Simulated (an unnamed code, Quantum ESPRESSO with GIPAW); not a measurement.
# ¹⁷O MAS NMR of Li₂CO₃ at two fields

Li₂CO₃, monoclinic, space group C2/c (No. 15). Shieldings were computed by the GIPAW method with PBEsol in Quantum ESPRESSO, after the atoms had been relaxed in the given cell. The field gradients at the nuclei come from a PBEsol calculation by the unnamed code on the same atoms. ¹⁷O has spin 5/2. Drawn is its central transition under fast spinning, to second order in the quadrupolar coupling, with 4.3 ppm of broadening; dotted lines mark the isotropic shifts.

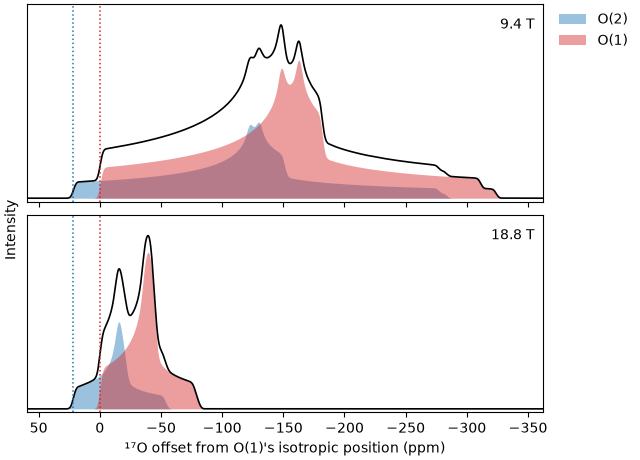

| site | neighbours | atoms in the computed cell | offset (ppm) | C_Q (MHz) | η |
| --- | --- | --- | --- | --- | --- |
| O(2) | one C and two Li at 1.28 to 1.89 Å | 2 | 21.6 | 7.22 | 0.95 |
| O(1) | one C and three Li at 1.30 to 2.01 Å | 4 | 0.0 | 7.48 | 0.91 |

Each site gives one such line: its steps and horns come from crystallites in all orientations, not from several sites. The second-order effect pulls the line to the right of its isotropic position, the centre of gravity of O(1) by 145.3 ppm at 9.4 T and by 36.3 ppm at 18.8 T. In ppm it falls with the square of the field, so the line also narrows by the same factor, 4.0.

Measured cost of this study's runs, whether or not they are used above (PBEsol, Li2CO3, 12 atoms, k-mesh 4×4×3), on shared hosts:

| program | run | cutoff | hardware | wall time |
| --- | --- | --- | --- | --- |
| unnamed code | SCF and fields at the nuclei | 420 eV | 8 threads of Arm Neoverse V1 | 1.2 s |

Each time is that of one step. Some steps read the files of earlier runs, which need not all be listed here.

[This study's Quantum ESPRESSO runs used a patched development version (8.0dev).]
